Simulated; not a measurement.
## CaO (Lime): pressure against volume, fitted and tested on a withheld row

System: CaO (Lime), 1 Ca and 1 O in the cell, space group Fm-3m. From the study “CaO (Lime, Fm-3m): phonons against volume”.

Method: DFT LDA, scalar-relativistic, plane waves, PAW. Settings shared by all rows: cutoff 420 eV, 8×8×8 k-mesh, fixed occupations.

Each row is one run; the cell is scaled evenly and the fractional positions agree within 0.0002.

Computed values, one withheld (times on 4 threads of Intel Xeon Platinum 8488C (Sapphire Rapids), shared host):

```
volume (Å³/atom)  pressure (GPa)    time
          12.652           4.186  0.25 s
          12.848           2.003   1.3 s
          13.239          -1.863  0.31 s
          13.435               ?  0.27 s
          13.696          -5.654  0.27 s
```

Q: What pressure should the row at volume = 13.435 Å³/atom hold? Fit a suitable law to the other rows.

**Law.** The bulk modulus is B = −dP/d ln V, and it changes with volume, so the pressure is fitted as a parabola in u = ln(V/13.239). In symbols, P = c0 + c1 u + c2 u², with pressure in GPa.

**Fit.** Least squares on 4 rows gives c0 = -1.86545, c1 = -120.935 and c2 = 274.6.

```
volume (Å³/atom)          u  computed      fit  computed − fit
          12.652  -0.045352     4.186   4.1840          0.0020
          12.848  -0.029979     2.003   2.0068         -0.0038
          13.239          0    -1.863  -1.8655          0.0025
          13.696   0.033937    -5.654  -5.6533         -0.0007
```

At V = 13.239, where u = 0, the slope gives B = −dP/d ln V = 121 GPa. The fit crosses zero pressure at u = -0.0149, V = 13.04 Å³/atom.

**Prediction.** At volume = 13.435 Å³/atom, u = 0.014696, so the law predicts -3.5834 GPa. The computed value is -3.575 GPa, 0.0084 above the prediction (0.2 % of it). The row lies between fitted rows, so this is an interpolation.

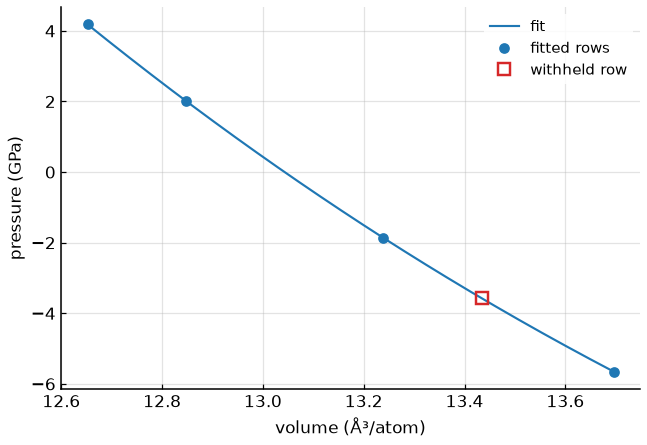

The rows, the fitted law and the withheld row.

[Logs are printed without paths, hosts, clocks, repeated set-up lines and the standing remarks that a program may print on its own settings, such as how far it seeks lower states.]

[Hosts, paths, dates, database ids (printed as entryN), source tags and the programs' standing remarks are cut or masked in the printed files.]

[A step with changed settings may run another functional than the one named; its input shows which.]
